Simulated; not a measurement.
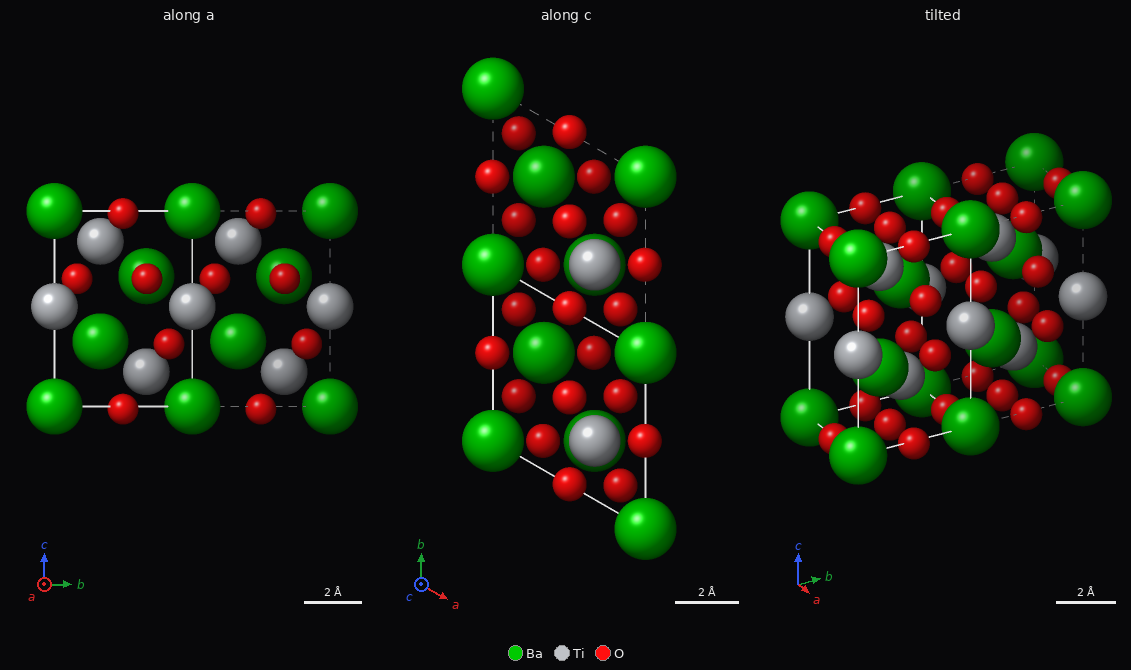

The figure gives a spheres-only picture of the atoms, viewed along the a axis, along the c axis and slightly off an axis. The solid frame is a single conventional unit cell within a 1×2×1 block.

The solid is BaTiO3. Space group: R3m (No. 160). Lattice: rhombohedral (trigonal R). The cell comprises 3 formula units: 3 Ba, 3 Ti, 9 O. The neighbours of Ba are twelve O in a cuboctahedral arrangement at about 2.8 to 2.9 Å. Ti sits among six O in a distorted octahedral arrangement at about 1.9 to 2.1 Å. O bonds to four Ba and two Ti in a distorted octahedral arrangement (about 2.8 to 2.9 Å to Ba, 1.9 to 2.1 Å to Ti).

Provenance: a structure listed in the Materials Project. It was relaxed with DFT r2SCAN, scalar-relativistic, plane waves, PAW under a constraint or pressure on the cell, so some stress remains.

Time and hardware: the run behind this (5 atoms in its input) took 63 s (wall time) on one thread of virtual AMD Turin (Zen 5), with a peak memory of 0.52 GiB. The host was shared with other jobs. The program was a development build.
